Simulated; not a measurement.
# H_F in LiF: formation energy and charge states

H on an F site (H_F) in LiF (Fm3̄m), in a supercell of 54 atoms. The total energies were computed with r²SCAN, at geometries from PBEsol. Formation energies are given with chemical potentials of the pure elements. For F that is the F-rich limit. Other conditions shift all charge states alike, by an amount that depends on the compounds of H too. The solid line is the lowest formation energy, dotted lines continue each charge state, and the slope is the charge.

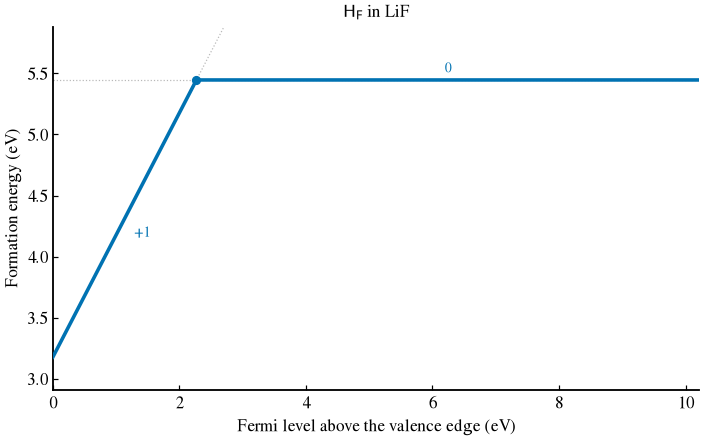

From the valence edge to the conduction edge the lowest charge state goes +1 → 0. The transition level is ε(+1/0) = 2.27 eV above the valence edge.

Charge states from +1 to −1 were run. In charge state −1 carriers would sit in a band of the host, so it is left out. The corrections for finite cell size reach 0.17 eV. The gap is 10.22 eV in r²SCAN, as a rule still less than the measured one. The chemical potential of H is that of the pure element; where a compound with the host's elements holds it more firmly, the true limit is lower, which raises all these energies alike and leaves the levels alone.

Wall times in the study that this comes from, which may hold more runs than are used here, all on 4 threads of Arm Neoverse V1, shared host:

| run | level | formula | atoms | charge | k-mesh | cutoff | wall time |
| --- | --- | --- | --- | --- | --- | --- | --- |
| SCF | r2SCAN, spin-polarised | Li27HF26 | 54 | -1 | 1×1×1 | 500 eV | 35 s |
| SCF | r2SCAN | Li27HF26 | 54 | 0 | 1×1×1 | 500 eV | 11 s |
| SCF | r2SCAN, spin-polarised | Li27HF26 | 54 | +1 | 1×1×1 | 500 eV | 33 s |
| SCF | r2SCAN | LiF | 54 | 0 | 1×1×1 | 500 eV | 11 s |
| SCF and bands | r2SCAN | LiF | 2 | 0 | 12×12×12 | 500 eV | 1.3 s |
| place-levels (post-processing) | r2SCAN | Li27HF26 | 54 | 0 | – | – | 0.23 s |

Each time is that of one step. Some steps read the files of earlier runs, which need not all be listed here.
